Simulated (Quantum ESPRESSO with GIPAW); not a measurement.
# Strain and the 17O shielding in Li2O

GIPAW runs (PBEsol, plane-wave PAW from pslibrary 1.0.0 recipes, cutoffs 55 and 330 Ry, one 6×6×6 mesh for all shielding runs; Quantum ESPRESSO with GIPAW, a patched development version; no spin-orbit coupling, no macroscopic shape term) on Li2O, space group R-3m before straining. The cell below is strained in the basal plane, with the c axis held, and the atoms are relaxed in pw.x at each strain, zero included.

```
CELL_PARAMETERS angstrom
1.81200 1.04616 2.65667
-1.81200 1.04616 2.65667
0.00000 -2.09232 2.65667
ATOMIC_POSITIONS crystal
O 0.00000 0.00000 0.00000
Li 0.75319 0.75319 0.75319
Li 0.24681 0.24681 0.24681
```

The cell is an entry of the Crystallography Open Database; it need not be the form that is stable at ambient conditions.

The bonds are those of O (atom 1; bound to Li8). One row is withheld.

```csv
strain (%),mean bond (Å),σ_iso O (ppm),σ_iso Li (ppm),span O (ppm)
-1.5,2.1218,179.42,78.798,8.0
-1.125,2.1273,178.51,78.867,8.0
-0.75,2.1329,?,?,?
0,2.1440,175.71,79.066,7.7
+0.375,2.1496,174.75,79.133,7.5
+0.75,2.1552,173.77,79.198,7.3
+1.5,2.1663,171.78,79.321,6.8
```

**Task.** Fit σ_iso of O against strain, judge whether a straight line is enough, and predict the withheld row at -0.75 %.

1. With n = 6: Σx = 0.000, Σy = 1053.94, Σx² = 6.4688, Σxy = -16.425.

2. Slope b = (nΣxy − ΣxΣy)/(nΣx² − (Σx)²) = -2.54 ppm per %, intercept a = (Σy − bΣx)/n = 175.66 ppm.

3. Residuals (run less line), in the order of the table: -0.05, -0.00, +0.05, +0.05, +0.02, -0.07 ppm. They bend in one sense; the largest is 0.9 % of the range of σ, so a line serves for most purposes and a parabola takes up the rest: σ = 175.71 − 2.546 x − 0.049 x², with residuals of 0.01 ppm or less.

4. At -0.75 % (inside the fitted range) the line gives 177.56 ppm and the parabola 177.59 ppm.

5. The run gives:

```csv
strain (%),mean bond (Å),σ_iso O (ppm),σ_iso Li (ppm),span O (ppm)
-0.75,2.1329,177.57,78.932,7.9
```

Prediction less run: the line misses by -0.01 ppm, the parabola by +0.02 ppm. By the parabola, a strain of +1 % changes σ of O by -2.60 ppm and one of −1 % by +2.50 ppm; the mean slope is -2.54 ppm per %, or 1.7 ppm for 0.01 Å of mean bond length. The shift moves the opposite way, scaled by the slope of a reference line. Over the table σ of Li goes from 78.80 to 79.32 ppm. Zero strain is the database's lattice with relaxed atoms, not this functional's rest cell, and neither cutoff nor mesh was tested for the slopes. The omitted shape term, common to all sites, changes with strain too. This build of gipaw.x prints that it is not audited and that its numbers are no references by themselves. The relaxations ran on cheaper settings and stop at small residual forces, which adds noise that small residuals can't be told from. 17O is quadrupolar, so a real line also moves with the field gradient, which is not computed here. pw.x warned of eigenvalues not converged in some cycles of these runs, which then met the threshold.

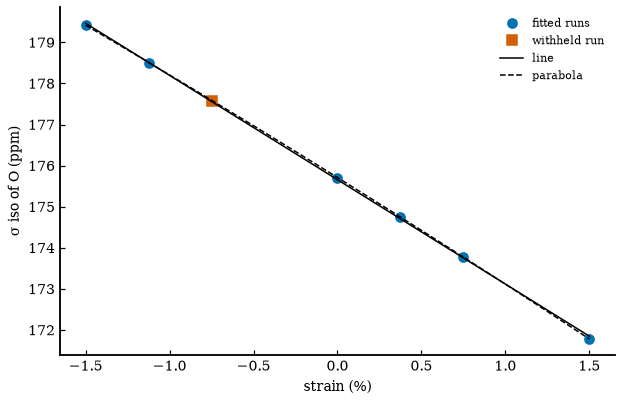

σ_iso of O against strain.

Wall times in the study that this comes from, which may hold more runs than are used here (PBEsol, Li2O, 3 atoms), all on 4 MPI ranks of Arm Neoverse V1, shared host:

| program | run | k-mesh | cutoff | runs | wall time |
| --- | --- | --- | --- | --- | --- |
| Quantum ESPRESSO's pw.x | SCF | 6×6×6 | 55 Ry | 8 | 5 to 12 s each |
| Quantum ESPRESSO's pw.x | relaxation of atoms | 5×5×5 | 50 Ry | 1 | 18 s |
| Quantum ESPRESSO's gipaw.x | NMR shieldings | 6×6×6 | 55 Ry | 7 | 33 to 44 s each |
| Quantum ESPRESSO's pw.x | relaxation of atoms | 6×6×6 | 50 Ry | 6 | 6.6 to 17 s each |

Each time is that of one step. Some steps read the files of earlier runs, which need not all be listed here.

[Banner, clock, file and message-heading lines were taken out of the pw.x and gipaw.x logs.]

[Logs are printed without paths, hosts, clocks, repeated set-up lines and the standing remarks that a program may print on its own settings, such as how far it seeks lower states.]

[Hosts, paths, dates, database ids (printed as entryN), source tags and the programs' standing remarks are cut or masked in the printed files.]

[This study's Quantum ESPRESSO runs used a patched development version (8.0dev).]
